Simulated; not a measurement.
# AlN: projected density of states

AlN, hexagonal, space group P6₃mc (No. 186), a = 3.113 Å and c = 4.981 Å. Calculated with the PBE functional (a plane-wave cutoff of 420 eV and 12 × 12 × 6 k-points); the density of states was taken on 18 × 18 × 8 k-points. The curves are smoothed (Gaussian, σ = 0.1 eV). Zero is the top of the valence band.

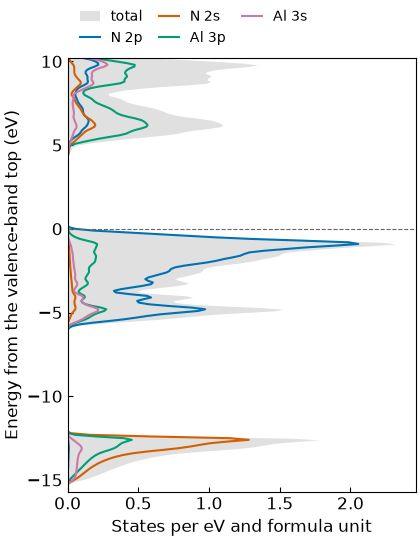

## Exercises

1. Which shell gives the states between −15.1 and −12.4 eV, and how many electrons per formula unit do they hold?
2. Where in the plot is the highest peak of filled states, and what makes it?
3. Which shell makes up most of the top of the valence band?

## Answers

1. Mainly N 2s (63 %) with Al 3p (27 %); 2 electrons.
2. Near −0.9 eV; mainly N 2p (88 %).
3. Almost purely N 2p (91 %), counted over the uppermost 1 eV.

PBE as a rule gives too small a gap.

Cost of the run (SCF and DOS, PBE, AlN, 4 atoms, k-mesh 12×12×6, cutoff 420 eV, dense mesh 18×18×8): 2.1 s of wall time on 8 threads of Arm Neoverse V2, shared host.
